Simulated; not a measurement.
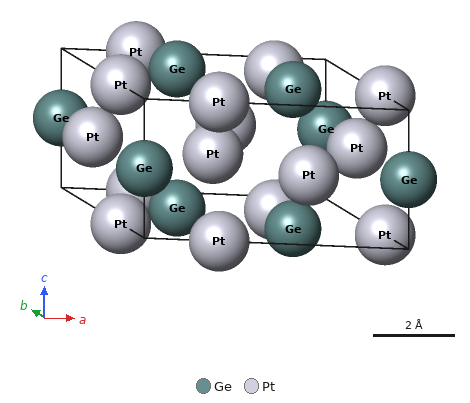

The input geometry (spheres-only view of the cell of the calculation, seen slightly off an axis).

## Single-point calculation, with input and output: GePt$_{2}$

GePt$_{2}$ (P-62m, 9 atoms in the cell), computed with DFT r2SCAN, scalar-relativistic, plane waves, PAW, no spin polarisation.

The structure derives from a Materials Project entry. It belongs to a series of runs on one base structure; here: structure listed in a database for this formula (P-62m, No. 189). Figures and captions count atoms from 1; the log counts them from 0 in places.

**Input file**
```yaml
crystal:
  lattice:
    - [6.7439868524, 0.0, 0.0]
    - [-3.3719934262, 5.840463937, 0.0]
    - [0.0, 0.0, 3.54096268]
  atoms:
    - { symbol: Ge, position: [0.66666667, 0.33333333, 0.0] }
    - { symbol: Ge, position: [0.33333333, 0.66666667, 0.0] }
    - { symbol: Ge, position: [0.0, 0.0, 0.5] }
    - { symbol: Pt, position: [0.6218124, 0.0, 0.5] }
    - { symbol: Pt, position: [0.3781876, 0.3781876, 0.5] }
    - { symbol: Pt, position: [0.0, 0.6218124, 0.5] }
    - { symbol: Pt, position: [0.0, 0.28307249, 0.0] }
    - { symbol: Pt, position: [0.71692751, 0.71692751, 0.0] }
    - { symbol: Pt, position: [0.28307249, 0.0, 0.0] }
basis:
  ecutwfc: 500
kpoints:
  mp_grid: { grid: [3, 3, 6] }
hamiltonian:
  xc: r2scan
scf:
  occupations: { method: gaussian, width: 0.1 }
  lower_state_search: "off"
output:
  forces: true
  stress: true
  eigenvalues: true
```

Run on 1 thread of Arm Neoverse V1, 112 GiB of memory available, shared host.

Run as:
```bash
dft run input.yaml --threads 1 --pin off --max-ram 3072MiB --backend cpu --events-out ev --progress --plain --runs-dir out
```

**Output**
```
Engine: dft, aarch64-unknown-linux-gnu
Pseudopotentials: kind: paw
Pseudopotential: Ge, paw, valence charge 14, recommended cutoff 500 eV (meta_gga), Ge.paw
Pseudopotential: Pt, paw, valence charge 18, recommended cutoff 500 eV (meta_gga), Pt.paw
Functional definition: r2SCAN
  parameter k0 = 0.174
  parameter k1 = 0.065
  parameter a1 = 4.9479
  exchange = r2scan_x(k0 = k0, k1 = k1, a1 = a1)
  correlation = r2scan_c
Crystal: 9 atoms, lattice volume = 139.471 Å³
Basis set: ecut = 500 eV, 3517 PW (Γ), exchange–correlation on 200×200×108 points (64 copies of the dense FFT grid, shifted against one another)
Bands: 90, of which v1, the nominal top of the filled ones, is band 75 counted from 1 (74 counted from 0)
Symmetry: 12 space group operations
Space group: P-62m (ITA 189), of the structure as read, at distance tolerance 5.2e-5 Å
k-points: 12 of 54 (time reversal used)
Non-local potential: Ge, projectors of the file, l = 0: 2, l = 1: 2, l = 2: 3, l = 3: 1
Non-local potential: Pt, projectors of the file, l = 0: 3, l = 1: 2, l = 2: 2, l = 3: 1
PAW form: soft (Blöchl's): semilocal exchange-correlation on the pseudo side does not see the compensation charge
PAW frozen core: Ge, regenerated for the run's functional (the file was generated under x = pbe(κ = 0.804, μ = 0.2195149727645171), c = pbe(β = 0.06672455060314922))
PAW frozen core: Pt, regenerated for the run's functional (the file was generated under x = pbe(κ = 0.804, μ = 0.2195149727645171), c = pbe(β = 0.06672455060314922))
PAW one-centre angular grid: Ge, 590 points (default); XC on 160 Gauss nodes
PAW one-centre angular grid: Pt, 590 points (default); XC on 160 Gauss nodes
Initial density: superposition of atomic densities (neutral atoms: chi_scale 0, normalization atom), corrected by the library's trained network
Initial wavefunctions: pseudopotential atomic-orbital guess
Functional: x = r2scan, c = r2scan; τ floored in thin density (d = 2e-4 eV/Å³)
SCF iter   1: F=-88132.628713 eV  HF=-88132.670367 eV  |F-HF|=4.17e-2  |Δ(HF+E_count)|=         —  Δρ=1.21e-2  dr2=1.64e-1  dr2_τ=8.10e-2  ethr=1.77e-3  ⟨swp⟩=5.9  Hψ=3783  notcnv=0  defer=16
preconditioner: auto → Resta (q_TF=auto, 2.762 Å⁻¹)  ε∞=5.1  [insulator: Δε(μ)=0.350 eV  Ē_g=15.608 eV  σ=0.100 eV  W_gap=0.62  n_scr=44 (ndim 8)  ℏωp=31.8 eV  f_vac=0.000  D(μ)=2.08/eV (n_scr^D=6)  ε∞_Penn≈5.1]
SCF iter   2: F=-88132.718326 eV  HF=-88132.713193 eV  |F-HF|=5.13e-3  |Δ(HF+E_count)|=   4.28e-2  Δρ=5.23e-3  dr2=1.73e-2  dr2_τ=5.03e-3  ethr=1.09e-4  ⟨swp⟩=2.0  Hψ=2001  notcnv=0  defer=85
SCF iter   3: F=-88132.722140 eV  HF=-88132.720315 eV  |F-HF|=1.83e-3  |Δ(HF+E_count)|=   7.12e-3  Δρ=2.20e-3  dr2=3.26e-3  dr2_τ=1.33e-4  ethr=1.15e-5  ⟨swp⟩=2.0  Hψ=1445  notcnv=0  defer=37
automatic band count: iteration 3 solves 86 bands in place of 90: the levels show a gap, and the empty bands left out lie too high to hold charge; the band table lists the bands solved (type scf.n_extra_bands for more)
SCF iter   4: F=-88132.722584 eV  HF=-88132.722568 eV  |F-HF|=1.55e-5  |Δ(HF+E_count)|=   2.25e-3  Δρ=3.86e-4  dr2=1.78e-4  dr2_τ=1.89e-5  ethr=2.17e-6  ⟨swp⟩=2.0  Hψ=1651  notcnv=0  defer=37
SCF iter   5: F=-88132.722669 eV  HF=-88132.722660 eV  |F-HF|=8.54e-6  |Δ(HF+E_count)|=   9.17e-5  Δρ=2.06e-4  dr2=5.80e-5  dr2_τ=5.47e-6  ethr=1.19e-7  ⟨swp⟩=2.0  Hψ=1657  notcnv=0  defer=37
SCF iter   6: F=-88132.722696 eV  HF=-88132.722704 eV  |F-HF|=8.01e-6  |Δ(HF+E_count)|=   4.41e-5  Δρ=8.42e-5  dr2=1.43e-5  dr2_τ=2.04e-6  ethr=3.87e-8  ⟨swp⟩=2.0  Hψ=1429  notcnv=0  defer=37
SCF iter   7: F=-88132.722706 eV  HF=-88132.722706 eV  |F-HF|=2.48e-8  |Δ(HF+E_count)|=   2.08e-6  Δρ=2.57e-5  dr2=8.81e-7  dr2_τ=1.61e-7  ethr=9.55e-9  ⟨swp⟩=2.0  Hψ=1609  notcnv=0  defer=37
SCF iter   8: F=-88132.722707 eV  HF=-88132.722707 eV  |F-HF|=5.04e-8  |Δ(HF+E_count)|=   3.87e-7  Δρ=6.97e-6  dr2=3.96e-8  dr2_τ=4.04e-9  ethr=6.67e-11  ⟨swp⟩=6.6  Hψ=3817  notcnv=0
SCF 1 converged in 8 iterations: F = -88132.722707 eV  dr2 = 3.96e-8
  greatest PAW one-centre occupation: 1.000 electrons in one spin orbital (limit 2), on the Pt atom at site 7 (counted from 0), in its partial waves of l = 0
```

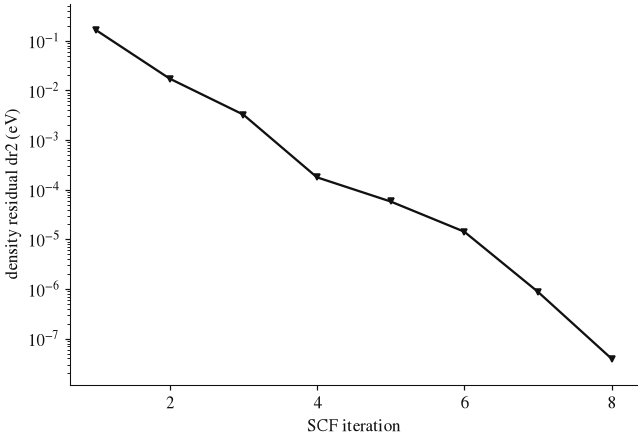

Convergence of the self-consistent field: density residual dr2 against the SCF iteration. The residual falls at every step.

```
SCF converged after 8 iterations
Free energy (F): -88132.722707 eV
Harris-Foulkes:  -88132.722707 eV  (|F-HF|=5.04e-8)
Internal energy: -88132.712568 eV  (E = F + TS)
E sigma→0 (E₀):  -88132.717637 eV
Entropy (-TS):   -0.010139 eV (-1.127 meV/atom)
Fermi energy:    19.711628 eV
--- Per-component energies (eV) ---
  E_band       = -1287.599962
  E_kinetic    = 4174.041842
  E_local      = -15419.928389  (includes V_loc(G=0)·N_el)
  E_nonlocal   = 2480.277021
  E_hartree    = 6173.810555
  E_xc         = -1711.517299
  E_vxc        = -2235.965325  (∫ρ·V_xc dr)
  E_paw        = -62990.371003  (= ΣΔE_a)
  E_vpaw       = -2775.887363  (= ΣTr[D̂ρ^β])
  E_aug_tail   = 0.000911  (compensation charges beyond the density's cutoff)
  E_vtau       = 142.236210  (kinetic-family band-sum trace: ∫τ·v_τ [+ j·A + Jᵃ·Aᵃ] dr)
  E_ewald      = -20834.379941
  E_core_change = -4.646264  (= ΣΔE_core)
  E_smearing   = -0.010139  (= −TS)
  E_closure    = 0.000000  (closes the sum)
  Σ components = -88132.722707   (vs F -88132.722707, Δ=0.00e0)
--- Forces (eV/Å), atoms counted from 1 ---
  atom   1  Ge    -0.00000000    -0.00000000     0.00000000
  atom   2  Ge    -0.00000000    -0.00000000     0.00000000
  atom   3  Ge    -0.00000000     0.00000000     0.00000000
  atom   4  Pt     0.04252494    -0.00000000     0.00000000
  atom   5  Pt    -0.02126247    -0.03682768     0.00000000
  atom   6  Pt    -0.02126247     0.03682768     0.00000000
  atom   7  Pt    -0.06172166     0.10690505     0.00000000
  atom   8  Pt    -0.06172166    -0.10690505     0.00000000
  atom   9  Pt     0.12344332    -0.00000000     0.00000000
  max |Σ_I F_I| component: 6.94e-17 eV/Å
--- Stress (GPa, compression-positive) ---
       -0.433243       0.000000       0.000000
        0.000000      -0.433243       0.000000
        0.000000       0.000000      -0.877817
  P = ⅓ Tr σ = -0.5814 GPa (-5.814 kbar)
--- Band table (eV; the first three rows and the last of 12) ---
  k-point 0: bands = ["-81.0449", "-81.0441", "-81.0441", "-80.5697", "-80.5697", "-80.5697", "-34.8007", "-34.8007", "-34.7969", "-34.7838", "-34.7508", "-34.7508", "-34.6098", "-34.5900", "-34.5900", "-34.3031", "-34.3031", "-34.2962", "-34.2425", "-34.2425", "-34.2255", "-34.1544", "-34.1544", "-34.1541", "-6.0799", "-6.0698", "-6.0698", "-6.0470", "-6.0470", "-6.0263", "-6.0207", "-5.9950", "-5.9950", "-5.9929", "-5.9929", "-5.9763", "-5.9763", "-5.9684", "-5.9684", "6.6945", "8.9374", "9.3593", "12.7685", "12.7685", "12.8676", "12.8676", "13.7978", "13.9390", "13.9390", "14.1259", "14.1555", "15.1257", "15.1257", "15.2666", "15.2666", "15.6790", "15.6790", "16.0024", "16.0697", "16.0697", "16.4449", "16.4449", "16.6964", "16.6964", "17.0919", "17.1453", "17.5894", "17.5894", "17.9940", "18.0379", "18.0779", "18.0779", "18.2359", "18.2359", "18.3038", "18.6158", "20.0314", "22.0718", "24.8349", "25.0104", "25.0104", "25.0963", "25.5541", "26.1106", "26.1106", "26.7533"]
  k-point 1: bands = ["-81.0448", "-81.0440", "-81.0440", "-80.5697", "-80.5697", "-80.5697", "-34.8014", "-34.8014", "-34.7942", "-34.7804", "-34.7510", "-34.7510", "-34.6094", "-34.5999", "-34.5999", "-34.2999", "-34.2999", "-34.2994", "-34.2419", "-34.2419", "-34.2332", "-34.1564", "-34.1529", "-34.1529", "-6.0738", "-6.0712", "-6.0712", "-6.0467", "-6.0467", "-6.0213", "-6.0159", "-5.9959", "-5.9959", "-5.9951", "-5.9951", "-5.9757", "-5.9757", "-5.9685", "-5.9685", "7.0471", "9.0947", "9.4401", "12.9915", "12.9915", "13.0812", "13.0812", "13.6547", "13.8253", "13.8253", "14.0656", "14.1760", "14.9058", "14.9058", "15.0116", "15.0116", "15.6175", "15.6175", "15.6641", "15.9501", "15.9501", "16.6158", "16.9011", "16.9962", "16.9962", "17.1216", "17.1216", "17.6310", "17.6310", "17.7675", "17.8147", "18.2595", "18.2595", "18.4349", "18.4349", "18.5792", "19.1537", "19.2211", "21.7067", "23.3012", "24.6403", "24.8268", "24.8268", "26.1230", "26.1230", "26.9451", "26.9451"]
  k-point 2: bands = ["-81.0446", "-81.0439", "-81.0439", "-80.5697", "-80.5695", "-80.5695", "-34.8039", "-34.8039", "-34.7887", "-34.7731", "-34.7503", "-34.7503", "-34.6189", "-34.6189", "-34.6085", "-34.3057", "-34.2949", "-34.2949", "-34.2489", "-34.2408", "-34.2408", "-34.1609", "-34.1496", "-34.1496", "-6.0740", "-6.0740", "-6.0615", "-6.0462", "-6.0462", "-6.0114", "-6.0062", "-6.0003", "-6.0003", "-5.9969", "-5.9969", "-5.9746", "-5.9746", "-5.9688", "-5.9688", "8.0045", "9.3843", "9.6124", "13.1562", "13.1562", "13.2485", "13.3608", "13.3608", "13.4067", "13.6105", "13.6105", "14.2560", "14.8543", "14.8543", "15.0752", "15.2019", "15.2019", "15.5773", "15.5773", "15.9592", "16.2761", "16.2761", "16.6241", "17.2324", "17.3385", "17.3385", "17.5207", "17.6122", "17.6122", "17.7380", "17.8482", "17.8482", "18.6385", "18.6385", "19.0092", "19.0092", "20.0645", "20.1315", "21.3329", "21.8386", "23.1165", "23.1165", "23.3072", "23.3072", "24.6647", "25.9840", "25.9840"]
  k-point 11: bands = ["-81.0444", "-81.0438", "-81.0438", "-80.5696", "-80.5696", "-80.5695", "-34.8038", "-34.8038", "-34.7846", "-34.7749", "-34.7495", "-34.7495", "-34.6334", "-34.6156", "-34.6156", "-34.3048", "-34.3048", "-34.2840", "-34.2494", "-34.2438", "-34.2438", "-34.1547", "-34.1523", "-34.1523", "-6.0753", "-6.0753", "-6.0553", "-6.0458", "-6.0458", "-6.0037", "-6.0037", "-6.0021", "-6.0001", "-6.0001", "-5.9980", "-5.9752", "-5.9714", "-5.9714", "-5.9681", "9.0960", "9.3838", "9.3838", "11.7770", "12.5833", "12.5833", "13.8743", "13.8743", "14.2148", "14.3734", "14.4172", "14.4172", "14.6332", "14.9380", "14.9380", "15.4920", "15.4920", "15.5000", "15.8542", "15.9623", "15.9623", "16.1182", "16.1182", "16.7337", "17.4175", "17.4175", "17.4245", "17.4739", "17.4739", "17.5484", "18.0025", "18.2426", "18.2426", "18.3604", "18.4191", "18.4191", "21.4022", "21.4022", "21.5338", "21.7834", "22.2799", "22.2799", "24.5361", "25.0964", "25.0964", "25.7037", "25.7037"]
```

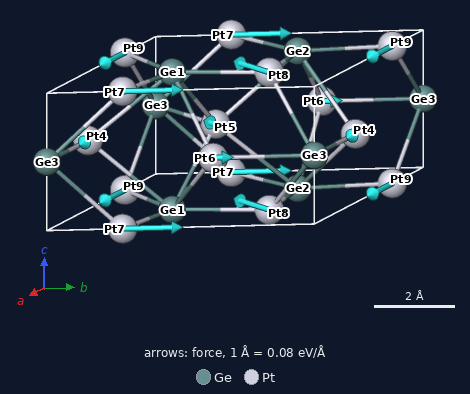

Forces on the atoms as teal arrows (ball-and-stick view of the cell of the calculation, seen slightly off an axis; atoms are numbered from 1 in the order of the input). The largest act on Pt7, Pt8, Pt9 (0.12 eV/Å); Pt4, Pt5, Pt6 (0.04 eV/Å). The geometry is not a stationary point of this energy.

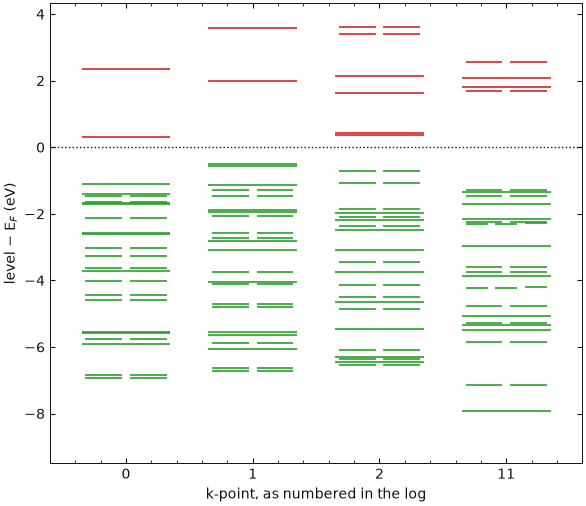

Kohn–Sham levels near the Fermi level (dotted) at the few k-points that the log prints; levels within 0.02 eV of each other stand side by side. The system is metallic on the full mesh.

**Summary**

```csv
quantity,value
outcome,converged
space group (tolerance 0.01 Å),P-62m (189)
electrons treated,150
free energy,−88132.7227 eV
Fermi energy,19.712 eV
gap on the k-point mesh,none (metallic)
pressure,−0.58 GPa
largest force (length of the vector),0.123 eV/Å
wall time,39 s
peak memory,0.66 GiB
```

**Remarks**

Spin–orbit coupling is left out, which matters for Pt.
